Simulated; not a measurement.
## Do the potentials matter for GW? CdTe (F-43m) at Γ

Wanted: the error that frozen cores and pseudisation leave in GW for CdTe (F-43m).

Method: G0W0 on PBE, plane waves, several kinds of atomic data.

## (1) Starting point

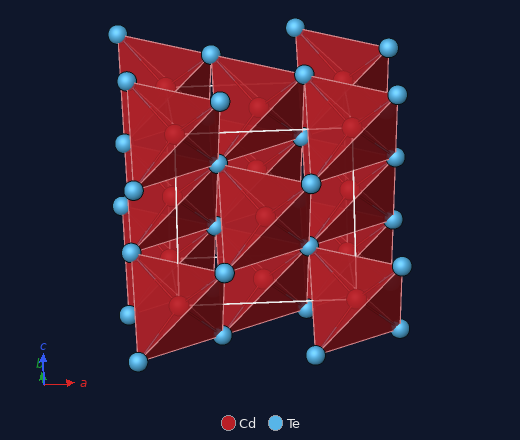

The starting structure, seen slightly off an axis (cadmium red, tellurium blue). This picture shows the conventional cell, with its axes. Some periodic images of atoms are drawn too.

The cell and positions come from the Crystallography Open Database and are kept as given unless a step says otherwise. Spin-orbit coupling is left out unless a step names it.

## (2) PAW set soft_1 data

G0W0 replaces the xc potential by the self-energy, built once from these orbitals. Only a window of levels is corrected, while the sums run over the empty bands that the input names. This step takes PAW set soft_1 files.

This step: G0W0 on PBE, plane waves, PAW; PAW set soft_1.

Contents of input.yaml:

```yaml
crystal:
  lattice:
    - [0.0, 3.24, 3.24]
    - [3.24, 0.0, 3.24]
    - [3.24, 3.24, 0.0]
  atoms:
    - { symbol: Cd, position: [0.0, 0.0, 0.0] }
    - { symbol: Te, position: [0.25, 0.25, 0.25] }
kpoints:
  mp_grid: { grid: [4, 4, 4] }
hamiltonian:
  xc: pbe
  pseudopotentials: { kind: paw, paw: { folder: soft_1 } }
scf:
  occupations: { method: fixed }
gw:
  n_empty_bands: 283
  ecut_chi: 150.0
  qp_bands: [v6, c3]
  qp_kpoints: [[0, 0, 0]]
  screening: { model: contour_deformation }
```

Command:

```console
$ dft run input.yaml --threads 3 --pin off --max-ram 92160MiB --backend cuda --events-out ev --progress --plain --runs-dir out --devices 1 --max-vram 13GiB
```

Numbers of over 12 decimals in the logs are rounded to 6 here.

Log:

```text
GPUs: using 1 of 1 available (devices: 1).
Engine: dft, x86_64-unknown-linux-gnu
Pseudopotentials: kind: paw
Pseudopotential: Cd, paw, valence charge 20, recommended cutoff 420 eV (normal), soft_1/Cd.paw
Pseudopotential: Te, paw, valence charge 16, recommended cutoff 420 eV (normal), soft_1/Te.paw
Functional definition: PBE
  parameter kappa = 0.804
  parameter beta = 0.066725
  exchange = pbe_x(kappa = kappa, mu = beta*pi^2/3)
  correlation = pbe_c(beta = beta)
device memory: the entry about to start is reckoned to put 1.1 GiB on a device that reports 57.6 GiB free (of which the cap on the GPU budget leaves the run 13.0 GiB)
GPU FFT provider: cuFFT
GPU libraries: cuBLAS 13.8.2, cuFFT 12.4.0, cuSOLVER 12.3.4
Crystal: 2 atoms, lattice volume = 68.024 Å³
Basis set: ecut = 420 eV, 1363 PW (Γ)
Bands: 22, of which v1, the nominal top of the filled ones, is band 18 counted from 1 (17 counted from 0)
Symmetry: 24 space group operations
Space group: F-43m (ITA 216), of the structure as read, at distance tolerance 4.1e-5 Å
k-points: 8 of 64 (time reversal used)
Non-local potential: Cd, projectors of the file, l = 0: 3, l = 1: 2, l = 2: 2, l = 3: 1
Non-local potential: Te, projectors of the file, l = 0: 2, l = 1: 2, l = 2: 2, l = 3: 1
PAW form: soft (Blöchl's): semilocal exchange-correlation on the pseudo side does not see the compensation charge
PAW one-centre angular grid: Cd, 590 points (default); XC on 64 Gauss nodes
PAW one-centre angular grid: Te, 590 points (default); XC on 64 Gauss nodes
Initial density: superposition of atomic densities (chi_scale 0.1, normalization cell, long waves kept (reshape's long-wave potential 0.00 eV rms))
Initial wavefunctions: pseudopotential atomic-orbital guess
GPU buffer pool allocated for 32768 grid points (all kernels)
GPU transforms: local potential and band sums: pruned to the plane-wave sphere, on 30×32×32
Functional: x = pbe(κ = 0.804, μ = 0.219515), c = pbe(β = 0.066725)
SCF iter   1: F=—  HF=-15235.429300 eV  |F-HF|=—  |Δ(HF+E_count)|=         —  Δρ=2.14e-2  dr2=2.13e-1  ethr=3.10e-3  ⟨swp⟩=4.6  Hψ=693  notcnv=0  defer=13
preconditioner: auto → none  [insulator: Δε(μ)=0.675 eV  Ē_g=11.547 eV  n_scr=14 (ndim 8)  ℏωp=19.1 eV  f_vac=0.156  ε∞_Penn≈3.7]
SCF iter   2: F=—  HF=-15235.406208 eV  |F-HF|=—  |Δ(HF+E_count)|=   2.31e-2  Δρ=9.02e-3  dr2=4.50e-2  ethr=5.93e-4  ⟨swp⟩=3.6  Hψ=410  notcnv=0  defer=11
SCF iter   3: F=—  HF=-15235.409749 eV  |F-HF|=—  |Δ(HF+E_count)|=   3.54e-3  Δρ=4.38e-3  dr2=8.37e-3  ethr=1.25e-4  ⟨swp⟩=2.9  Hψ=268  notcnv=0  defer=13
SCF iter   4: F=—  HF=-15235.410429 eV  |F-HF|=—  |Δ(HF+E_count)|=   6.80e-4  Δρ=5.89e-4  dr2=8.66e-5  ethr=2.32e-5  ⟨swp⟩=2.5  Hψ=328  notcnv=0  defer=12
SCF iter   5: F=—  HF=-15235.410495 eV  |F-HF|=—  |Δ(HF+E_count)|=   6.60e-5  Δρ=9.67e-5  dr2=3.32e-6  ethr=2.41e-7  ⟨swp⟩=2.8  Hψ=328  notcnv=0  defer=12
SCF iter   6: F=—  HF=-15235.410497 eV  |F-HF|=—  |Δ(HF+E_count)|=   2.31e-6  Δρ=2.63e-5  dr2=5.44e-7  ethr=9.23e-9  ⟨swp⟩=2.0  Hψ=288  notcnv=0  defer=12
SCF iter   7: F=-15235.410497 eV  HF=-15235.410497 eV  |F-HF|=1.50e-8  |Δ(HF+E_count)|=   1.78e-7  Δρ=3.60e-6  dr2=1.03e-8  ethr=2.78e-10  ⟨swp⟩=7.9  Hψ=795  notcnv=0
SCF 1 converged in 7 iterations: F = -15235.410497 eV  dr2 = 1.03e-8
[...]
device memory: the entry about to start is reckoned to put 1.6 GiB on a device that reports 58.6 GiB free (of which the cap on the GPU budget leaves the run 13.0 GiB)
NSCF: frozen V_eff on 8 k-points
[...]
device memory: the entry about to start is reckoned to put 4.8 GiB on a device that reports 58.4 GiB free (of which the cap on the GPU budget leaves the run 13.0 GiB)
NSCF: frozen V_eff on 8 k-points
G₀W₀ screening: q 1/8
[... further progress lines ...]
device memory: the entry about to start is reckoned to put 0.4 GiB on a device that reports 42.9 GiB free (of which the cap on the GPU budget leaves the run 13.0 GiB)
NSCF: frozen V_eff on 1 k-points
SCF converged after 7 iterations
Free energy (F): -15235.410497 eV
Harris-Foulkes:  -15235.410497 eV  (|F-HF|=1.50e-8)
Internal energy: -15235.410497 eV  (E = F + TS)
E sigma→0 (E₀):  -15235.410497 eV
Fermi energy:    7.483641 eV
--- Per-component energies (eV) ---
  E_band       = -789.246988
  E_kinetic    = 613.339384
  E_local      = -5809.596918  (includes V_loc(G=0)·N_el)
  E_nonlocal   = 186.737276
  E_hartree    = 2737.292735
  E_xc         = -278.864804
  E_vxc        = -297.875958  (∫ρ·V_xc dr)
  E_paw        = -8772.294278  (= ΣΔE_a)
  E_vpaw       = -956.431572  (= ΣTr[D̂ρ^β])
  E_aug_tail   = 0.000394  (compensation charges beyond the density's cutoff)
  E_ewald      = -3912.024287
  E_smearing   = -0.000000  (= −TS)
  E_closure    = 0.000000  (closes the sum)
  Σ components = -15235.410497   (vs F -15235.410497, Δ=0.00e0)
--- Band table (eV; the first three rows and the last of 8) ---
  k-point 0: bands = [... 14 lower, -0.5667, 7.4836, 7.4836, 7.4836, 8.2436, 12.0835, 12.0835, 12.0835]
  k-point 1: bands = [... 14 lower, -0.5670, 4.7536, 7.0541, 7.0541, 9.4647, 12.6353, 12.6353, 12.8449]
  k-point 2: bands = [... 14 lower, -0.2096, 3.0530, 6.7070, 6.7070, 9.2939, 12.6758, 12.6758, 14.5445]
  k-point 7: bands = [... 14 lower, 0.0130, 3.2904, 5.1585, 5.2837, 11.7323, 12.1630, 13.0387, 13.7932]
--- G₀W₀: contour deformation, 8 samples at zero and on the imaginary axis and 3 off it, 64 q-points, 283 empty bands' worth ---
  eigenvalues of the whole cell's RPA ε∞ on this k-mesh (on a slab, of 1 + 4πα/V) = 26.2045, 26.2045, 26.2045; static W/v taken at q = 0 is 0.038161
  bands read: the sum over 301 bands ends inside a degenerate multiplet in 2 slots, whose members it reads at an even weight; the widest, k=2: bands 301 to 302 (counted from 1) at 1/2 each
  `?` marks the rows in doubt; gw_qp.tsv's column doubts and the gw_qp event give each row's grounds
    ik  band        ε_KS         Σx   Σc(E_QP)       V_xc       Z   E_QP_lin       E_QP  E_QP is
     0    13     -0.8255   -37.2465     6.7221   -29.5122  0.6799    -1.9260    -1.8377  root ?
     0    14     -0.5667   -38.2567     6.6863   -30.5311  0.6834    -1.6966    -1.6059  root ?
     0    15     -0.5667   -38.2567     6.6863   -30.5311  0.6834    -1.6966    -1.6059  root ?
     0    16      7.4836   -17.9267     1.4626   -15.8956  0.7364     6.8880     6.9152  root
     0    17      7.4836   -17.9267     1.4626   -15.8956  0.7364     6.8880     6.9152  root
     0    18      7.4836   -17.9267     1.4626   -15.8956  0.7364     6.8880     6.9152  root
     0    19      8.2436    -9.3527    -3.9365   -13.3171  0.7583     8.2716     8.2715  root
     0    20     12.0835    -6.6240    -4.2069   -10.8587  0.7405    12.1113    12.1112  root
     0    21     12.0835    -6.6240    -4.2069   -10.8587  0.7405    12.1113    12.1112  root
```

It took 12 s on 1 × NVIDIA H100 80GB HBM3 (shared by 6 runs) with 3 threads of AMD EPYC 7R13 (Zen 3), shared host; peak memory 1.2 GiB; 16 s of CPU time.

This step gave:

| Quantity | Value |
| --- | --- |
| bands summed | 301 |
| RPA ε∞ on this mesh (eigenvalues) | 26.20, 26.20, 26.20 |
| plane waves in the screening matrix | 283 |
| q-points in the mesh | 64 |
| least direct G0W0 gap on the computed points | 1.356 eV |

## (3) Hard PAW data

This step: G0W0 on PBE, plane waves, PAW.

Edit input.yaml of step 2 so:

```diff
@@ -12,3 +12,3 @@
   xc: pbe
-  pseudopotentials: { kind: paw, paw: { folder: soft_1 } }
+  pseudopotentials: { kind: paw, source: dft }
 scf:
```

Log:

```text
GPUs: using 1 of 1 available (devices: 1).
[...]
GPU FFT provider: cuFFT
GPU libraries: cuBLAS 13.8.2, cuFFT 12.4.0, cuSOLVER 12.3.4
Crystal: 2 atoms, lattice volume = 68.024 Å³
Basis set: ecut = 640 eV, 2445 PW (Γ)
Bands: 22, of which v1, the nominal top of the filled ones, is band 18 counted from 1 (17 counted from 0)
[... 1 set-up line left out ...]
[...]
k-points: 8 of 64 (time reversal used)
[...]
GPU buffer pool allocated for 64000 grid points (all kernels)
[...]
SCF iter   1: F=—  HF=-15239.182913 eV  |F-HF|=—  |Δ(HF+E_count)|=         —  Δρ=2.42e-2  dr2=2.73e-1  ethr=3.10e-3  ⟨swp⟩=5.0  Hψ=663  notcnv=0  defer=11
[...]
SCF iter   7: F=-15239.121135 eV  HF=-15239.121135 eV  |F-HF|=2.68e-9  |Δ(HF+E_count)|=   2.76e-8  Δρ=5.89e-6  dr2=1.31e-8  ethr=2.78e-10  ⟨swp⟩=7.2  Hψ=779  notcnv=0
SCF 1 converged in 7 iterations: F = -15239.121135 eV  dr2 = 1.31e-8
[...]
NSCF: frozen V_eff on 8 k-points
[...]
G₀W₀ screening: q 1/8
[... further progress lines ...]
[...]
SCF converged after 7 iterations
Free energy (F): -15239.121135 eV
[...]
Internal energy: -15239.121135 eV  (E = F + TS)
E sigma→0 (E₀):  -15239.121135 eV
Fermi energy:    7.797438 eV
[...]
--- Band table (eV; the first three rows and the last of 8) ---
  k-point 0: bands = [... 14 lower, -0.2556, 7.7974, 7.7974, 7.7974, 8.5575, 12.3987, 12.3987, 12.3987]
  k-point 1: bands = [... 14 lower, -0.2560, 5.0673, 7.3680, 7.3680, 9.7788, 12.9502, 12.9502, 13.1583]
  k-point 2: bands = [... 14 lower, 0.1015, 3.3668, 7.0210, 7.0210, 9.6080, 12.9905, 12.9905, 14.8568]
  k-point 7: bands = [... 14 lower, 0.3242, 3.6041, 5.4725, 5.5978, 12.0464, 12.4764, 13.3528, 14.1070]
[...]
0    13     -0.5143   -37.2414     6.6227   -29.5060  0.6792    -1.7196    -1.6270  root ?
     0    14     -0.2556   -38.2476     6.5743   -30.5206  0.6827    -1.4960    -1.4083  root ?
     0    15     -0.2556   -38.2476     6.5743   -30.5206  0.6827    -1.4960    -1.4083  root ?
     0    16      7.7974   -17.9104     1.4317   -15.8773  0.7364     7.1634     7.1960  root
     0    17      7.7974   -17.9104     1.4317   -15.8773  0.7364     7.1634     7.1960  root
     0    18      7.7974   -17.9104     1.4317   -15.8773  0.7364     7.1634     7.1960  root
     0    19      8.5575    -9.3504    -3.9549   -13.3134  0.7582     8.5656     8.5656  root
     0    20     12.3987    -6.6324    -4.2240   -10.8702  0.7404    12.4127    12.4126  root
     0    21     12.3987    -6.6324    -4.2240   -10.8702  0.7404    12.4127    12.4126  root
```

The job ended after 15 s (1 × NVIDIA H100 80GB HBM3 (shared by 6 runs) with 3 threads; peak memory 1.2 GiB; 16 s of CPU time).

Numbers from this step:

```
bands summed                                 : 301
RPA ε∞ on this mesh (eigenvalues)            : 26.21, 26.21, 26.21
plane waves in the screening matrix          : 283
q-points in the mesh                         : 64
least direct G0W0 gap on the computed points : 1.370 eV
```

## (4) Norm-conserving data

This step: G0W0 on PBE, plane waves, norm-conserving pseudopotentials.

Edit input.yaml of step 3 so:

```diff
@@ -12,3 +12,3 @@
   xc: pbe
-  pseudopotentials: { kind: paw, source: dft }
+  pseudopotentials: { kind: nc }
 scf:
```

Log:

```text
GPUs: using 1 of 1 available (devices: 1).
[...]
GPU FFT provider: cuFFT
GPU libraries: cuBLAS 13.8.2, cuFFT 12.4.0, cuSOLVER 12.3.4
Crystal: 2 atoms, lattice volume = 68.024 Å³
Basis set: ecut = 1120 eV, 5817 PW (Γ)
Bands: 22, of which v1, the nominal top of the filled ones, is band 18 counted from 1 (17 counted from 0)
[... 1 set-up line left out ...]
[...]
k-points: 8 of 64 (time reversal used)
[...]
0    16      7.6799   -17.9026     1.4667   -15.8738  0.7365     7.0916     7.1179  root
     0    17      7.6799   -17.9026     1.4667   -15.8738  0.7365     7.0916     7.1179  root
     0    18      7.6799   -17.9026     1.4667   -15.8738  0.7365     7.0916     7.1179  root
     0    19      8.4381    -9.3422    -3.9518   -13.3142  0.7583     8.4583     8.4583  root
     0    20     12.2855    -6.6008    -4.2303   -10.8534  0.7403    12.3078    12.3078  root
     0    21     12.2855    -6.6008    -4.2303   -10.8534  0.7403    12.3078    12.3078  root
[key lines of the parts left out:]
SCF converged after 7 iterations
Free energy (F): -7619.398795 eV
Fermi energy:    7.679920 eV
```

Run time: 14 s. Hardware: 1 × NVIDIA H100 80GB HBM3 (shared by 6 runs) with 3 threads; peak memory 1.4 GiB.

This step gave:

| Item | Value |
| --- | --- |
| bands summed | 301 |
| RPA ε∞ on this mesh (eigenvalues) | 26.31, 26.31, 26.31 |
| plane waves in the screening matrix | 283 |
| least direct G0W0 gap on the computed points | 1.340 eV |

## (5) All-electron data

This step: G0W0 on PBE, plane waves, all-electron datasets made for the crystal.

Edit input.yaml of step 4 so:

```diff
@@ -12,3 +12,3 @@
   xc: pbe
-  pseudopotentials: { kind: nc }
+  pseudopotentials: { kind: all_electron }
 scf:
```

Log:

```text
GPUs: using 1 of 1 available (devices: 1).
[...]
GPU FFT provider: cuFFT
GPU libraries: cuBLAS 13.8.2, cuFFT 12.4.0, cuSOLVER 12.3.4
Crystal: 2 atoms, lattice volume = 68.024 Å³
Basis set: ecut = 2805 eV, 22995 PW (Γ), exchange–correlation on 160×160×160 points (8 copies of the dense FFT grid, shifted against one another)
Bands: 60, of which v1, the nominal top of the filled ones, is band 50 counted from 1 (49 counted from 0)
[...]
0    48     12.1128   -17.9024     1.4408   -15.8806  0.7365    11.4996    11.5319  root
     0    49     12.1128   -17.9024     1.4408   -15.8806  0.7365    11.4996    11.5319  root
     0    50     12.1128   -17.9024     1.4408   -15.8806  0.7365    11.4996    11.5319  root
     0    51     12.8747    -9.3504    -3.9532   -13.3204  0.7583    12.8914    12.8914  root
     0    52     16.7144    -6.6307    -4.2192   -10.8746  0.7407    16.7391    16.7390  root
     0    53     16.7144    -6.6307    -4.2192   -10.8746  0.7407    16.7391    16.7390  root
[key lines of the parts left out:]
SCF converged after 8 iterations
Free energy (F): -337120.638961 eV
Fermi energy:    12.112818 eV
```

Elapsed: 37 s, on 1 × NVIDIA H100 80GB HBM3 (shared by 6 runs) with 3 threads; peak memory 3.2 GiB.

This step gave:

* bands summed: 333
* RPA ε∞ on this mesh (eigenvalues): 26.08, 26.08, 26.08
* plane waves in the screening matrix: 283
* least direct G0W0 gap on the computed points: 1.360 eV

## (6) The levels at Γ

PBE levels at Γ, in eV from the top filled level at Γ, which need not be the valence top:

| band | PAW set soft_1 | hard PAW | norm-conserving | all-electron |
| --- | --- | --- | --- | --- |
| v6 | -8.309 | -8.312 | -8.309 | -8.311 |
| v5 | -8.050 | -8.053 | -8.051 | -8.053 |
| v4 | -8.050 | -8.053 | -8.051 | -8.053 |
| v3 | 0.000 | 0.000 | 0.000 | 0.000 |
| v2 | 0.000 | 0.000 | 0.000 | 0.000 |
| v1 | 0.000 | 0.000 | 0.000 | 0.000 |
| c1 | 0.760 | 0.760 | 0.758 | 0.762 |
| c2 | 4.600 | 4.601 | 4.606 | 4.602 |
| c3 | 4.600 | 4.601 | 4.606 | 4.602 |

G0W0 levels at Γ, in eV from the top filled level at Γ, which need not be the valence top:

| band | PAW set soft_1 | hard PAW | norm-conserving | all-electron |
| --- | --- | --- | --- | --- |
| v6 | -8.753 | -8.823 | -8.861 | -8.918 |
| v5 | -8.521 | -8.604 | -8.645 | -8.690 |
| v4 | -8.521 | -8.604 | -8.645 | -8.690 |
| v3 | 0.000 | 0.000 | 0.000 | 0.000 |
| v2 | 0.000 | 0.000 | 0.000 | 0.000 |
| v1 | 0.000 | 0.000 | 0.000 | 0.000 |
| c1 | 1.356 | 1.370 | 1.340 | 1.360 |
| c2 | 5.196 | 5.217 | 5.190 | 5.207 |
| c3 | 5.196 | 5.217 | 5.190 | 5.207 |

Times are wall times on 1 × NVIDIA H100 80GB HBM3 (shared by 6 runs) with 3 threads of AMD EPYC 7R13 (Zen 3), shared host, good to a factor of about two.

| data | cutoff (eV) | plane waves | electrons | time | host memory (GiB) |
| --- | --- | --- | --- | --- | --- |
| PAW set soft_1 | 420 | 1363 | 36.0 | 12 s | 1.2 |
| hard PAW | 640 | 2445 | 36.0 | 15 s | 1.2 |
| norm-conserving | 1120 | 5817 | 36.0 | 14 s | 1.4 |
| all-electron | 2805 | 22995 | 100.0 | 37 s | 3.2 |

## (7) Outcome

```yaml
paw_set_soft_1: direct gap at Γ 1.36 eV (start 0.76 eV)
hard_paw: direct gap at Γ 1.37 eV (start 0.76 eV)
norm_conserving: direct gap at Γ 1.34 eV (start 0.76 eV)
all_electron: direct gap at Γ 1.36 eV (start 0.76 eV)
settings: 4×4×4 mesh, 283 empty bands, screening to 150 eV
```

Against the all-electron run, the direct G0W0 gap at Γ differs by −0.003 eV (PAW set soft_1), +0.01 eV (hard PAW) and −0.02 eV (norm-conserving), and the starting gap by −0.002, −0.002 and −0.004 eV. The largest difference in any level is +0.17 eV, for v5 on PAW set soft_1 data. All runs share mesh, empty bands and screening cutoff, which are modest; harder data converge more slowly in bands, so part of the differences is basis error. The RPA ε∞ on this mesh reaches over 25; with a narrow direct gap a coarse mesh can overstate it, and the correction is then too small. The many-body steps are scalar-relativistic: spin-orbit coupling is not in them.

[Paths, hosts, dates, memory and timing lines, banners, echoed tables and standing remarks are left out of the program output.]

[Logs are printed without paths, hosts, clocks, repeated set-up lines and the standing remarks that a program may print on its own settings, such as how far it seeks lower states.]

[Runs of the session that timed out or met a known fault of the program may be left out.]

[Cells called generated may have been cut or substituted from an entry of the Crystallography Open Database or the Materials Project.]

[Hosts, paths, dates, database ids (printed as entryN), source tags and the programs' standing remarks are cut or masked in the printed files.]
